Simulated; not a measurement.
# How the atoms sit in Mn₃CGe

Mn₃CGe (space group Pm3̄m, No. 221), a = 3.744 Å. Cell and atoms were relaxed with PBEsol.

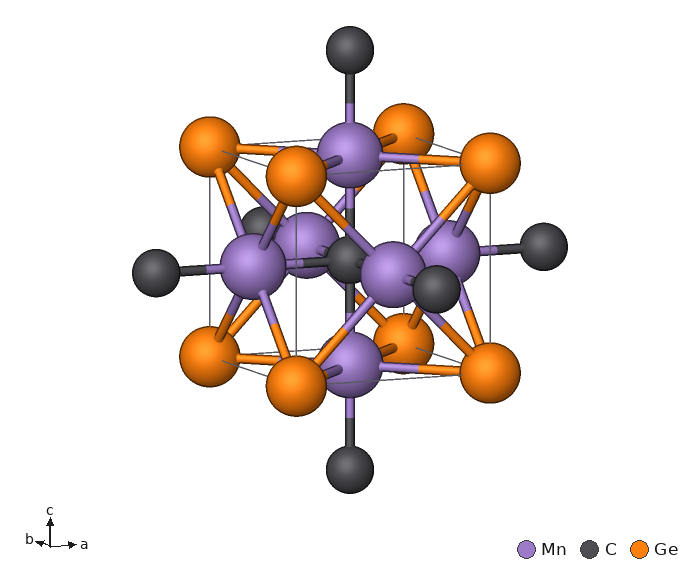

The frame is the conventional cell. Atoms beyond the cell are drawn where they complete the neighbours of those inside.

Each Mn has four Ge and two C neighbours, two at 1.87 Å and four at 2.65 Å, at the corners of a distorted octahedron. Each C is bound to six Mn. Each Ge is bound to twelve Mn. The bonds link all atoms into one three-dimensional net.

With 1 formula unit in a cell of 52.5 Å³ the density is 7.90 g/cm³. The run says nothing on whether this crystal structure is the stable one.

Cost of the run (cell relaxation, PBEsol, spin-polarised, Mn3GeC, 5 atoms, k-mesh 10×10×10, cutoff 420 eV): 19 s of wall time on 4 threads of Arm Neoverse V2, shared host.
